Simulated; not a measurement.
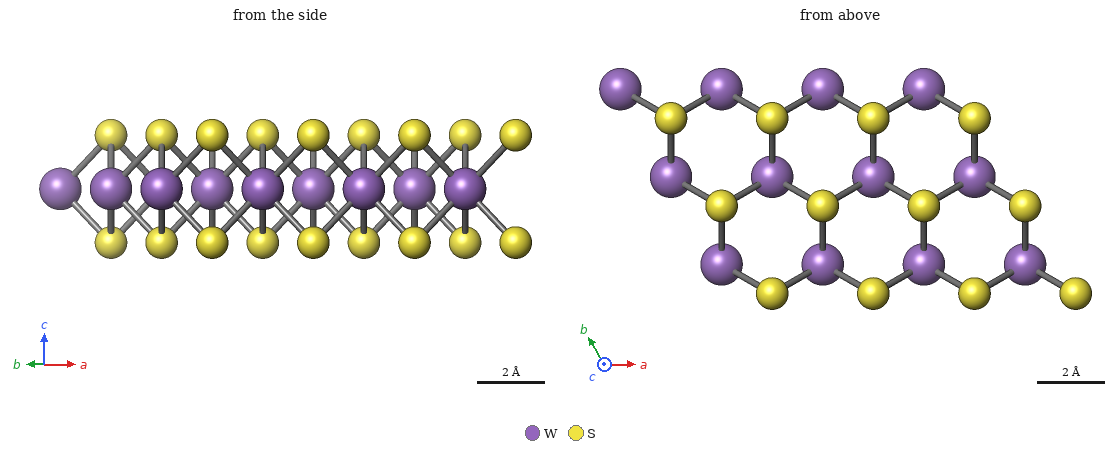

A ball-and-stick picture of a periodic sheet, seen from the side and from above. The surface normal points up in side views; the vacuum is left out. 4×3 cells are drawn in the plane, with atoms at the edges repeated.

The cell holds 1 W, 2 S.

What are the top and bottom terminations?

Answer. The top face ends in S, the bottom face in S. The two faces are alike.

What height do the atoms span?

Answer. About 3.2 Å from the lowest to the highest atom.

What is the order of the atomic planes, starting from the top?

Answer. Three planes: S / W / S.

How are the atoms bonded?

Answer. W is coordinated by six S in a trigonal prismatic arrangement at about 2.4 Å. Each S atom is coordinated by three W in a trigonal pyramidal arrangement at about 2.4 Å. Not all metal-metal contacts are counted. The bonds build WS2 layers parallel to the surface.

Provenance: a structure listed in the Materials Project. The cell was then strained or its atoms displaced on purpose. It was the input of a calculation with the program.

At this level of theory the run's own cell isn't at rest (forces up to 0.7 eV/Å), so its distances can differ from those at equilibrium, the more so the softer the solid.

Cost: the LDA single point behind this (3 atoms in its input) took 7.2 s of wall time on one thread of Intel Xeon at 2.7 GHz, with a peak memory of 0.39 GiB. Launch command: `dft run input.yaml --threads 1 --pin off --max-ram 2560MiB --backend cpu --events-out ev --progress --plain --runs-dir out`. The host was shared, so the time is rough. The program was a development build.
